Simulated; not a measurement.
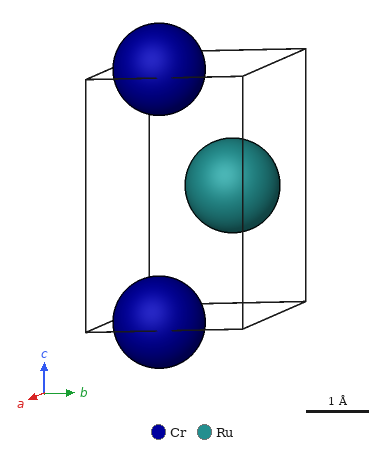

We look at a spheres-only model of the crystal slightly off an axis. The frame is the conventional unit cell; atoms at its boundary are shown with their periodic copies.

Summary of the structure:

The material is CrRu. Symmetry: P-6m2 (No. 187), primitive hexagonal lattice. Cell content 1 Cr, 1 Ru; Z = 1. The neighbours of Cr are six Cr and six Ru in an anticuboctahedral arrangement (about 2.6 Å to Cr, 2.6 Å to Ru). Each Ru atom is coordinated by six Cr and six Ru in an anticuboctahedral arrangement (about 2.6 Å to Cr, 2.6 Å to Ru).

Its origin is a structure listed in the Materials Project. The cell was then strained or its atoms displaced on purpose. It was run through an electronic-structure code as a DFT input.

At this level of theory the cell isn't at rest (compressed, at 7 GPa), so its distances can differ from those at equilibrium, the more so the softer the solid.

The PBEsol single point behind this (2 atoms in its input) took 5.6 s of wall time on one thread (processor not recorded). The program was a development build.
